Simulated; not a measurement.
# TiO₂ seen along its three axes

TiO₂ in the tetragonal space group I4/m; a = 8.664 Å and c = 3.763 Å. The picture shows the structure after relaxing cell and atoms with PBEsol.

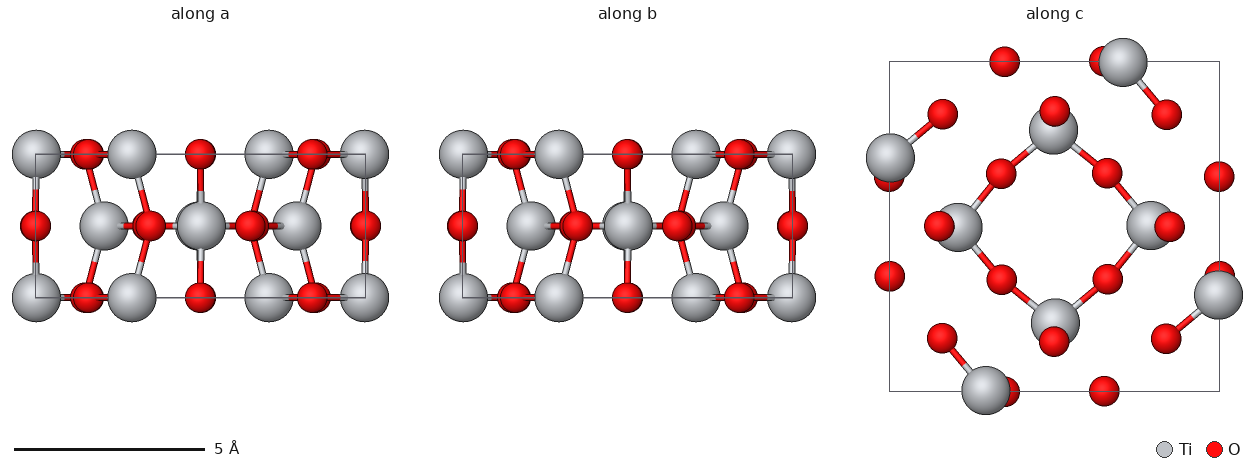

Down c the outline of the cell is a square, 8.66 Å on a side. The other two views show the cell's height c = 3.76 Å.

Atoms that lie behind one another merge in such a view: the 40 balls drawn show at 25 places down a, 25 places down b and 28 places down c.

This is not the usual form of TiO₂, which has the space group P4₂/mnm.

The run (cell relaxation, PBEsol, TiO2, 12 atoms, k-mesh 8×8×8, cutoff 600 eV) took 2.1 min on 4 threads of Arm Neoverse V1, shared host.
